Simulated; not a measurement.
# ZrSeS: crystal structure

ZrSeS, trigonal, space group P3m1 (No. 156), a = 3.645 Å and c = 5.817 Å. Cell and atoms were relaxed with LDA.

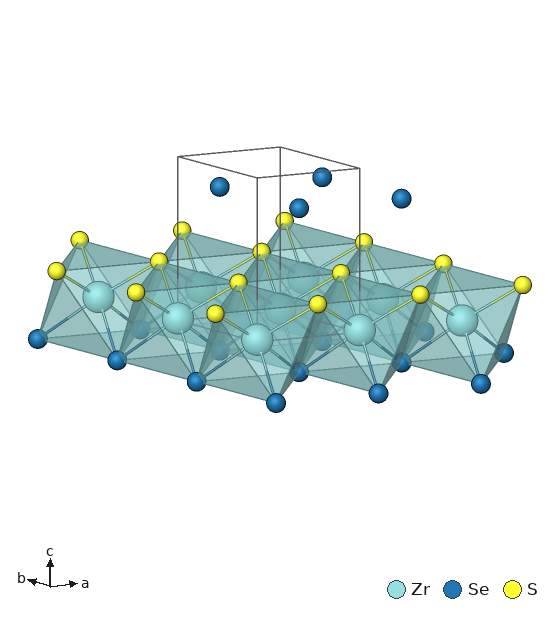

The Zr atoms sit inside the shaded polyhedra. Thin lines mark the conventional cell. Atoms beyond the cell are drawn where they complete the neighbours of those inside.

Each Zr has three S and three Se neighbours, three at 2.53 Å and three at 2.66 Å, at the corners of an octahedron. Each Se is bound to three Zr. Each S is bound to three Zr. The bonds drawn link the atoms into layers; none run from one layer to the next.

The conventional cell holds 1 formula unit in 66.9 Å³, which makes a density of 5.02 g/cm³. Whether ZrSeS takes this structure at room conditions isn't tested here.

Measured cost: 18 s on 2 threads of Intel Xeon Platinum 8581C at 2.10GHz (Emerald Rapids), shared host (cell relaxation, LDA, ZrSeS, 3 atoms, k-mesh 12×12×6, cutoff 420 eV).
